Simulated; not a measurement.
# How phonons limit the conductivity of PtTe₂

Moncheite (PtTe₂), trigonal, space group P3̄m1 (No. 164), with a = 4.092 Å and c = 5.354 Å. Computed with PBE: phonons by linear response on 3 × 3 × 3 wavevectors and couplings interpolated to a 24 × 24 × 16 mesh, at the computed lattice constants.

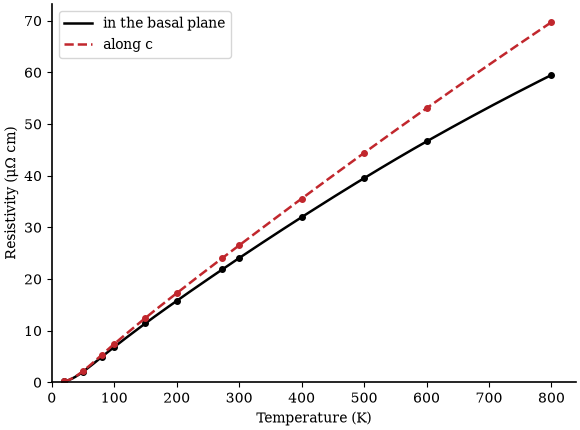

At 300 K scattering by phonons gives 24.1 μΩ cm in the basal plane and 26.5 μΩ cm along c. Above room temperature the resistivity in the basal plane rises as T to the power 0.92, almost in proportion to T. Between the two finest meshes of electron states the mean over directions at 300 K still changes by 9 %. Impurities, defects and surfaces, which add to the resistivity of a real sample, are left out.

Spin–orbit coupling is left out; with Pt in the crystal it can change these values noticeably.

Its layers are held together partly by dispersion forces, which PBE leaves out, so spacings and soft modes between them are uncertain.

Run time: 96 s on 1 × NVIDIA GB200 (shared by up to 2 runs) with 16 threads of Arm Neoverse V2, shared host (DFPT phonons and electron-phonon coupling, PBE, Te2Pt, 3 atoms, k-mesh 15×15×9, cutoff 420 eV, q-mesh 3×3×3, dense mesh 24×24×16).
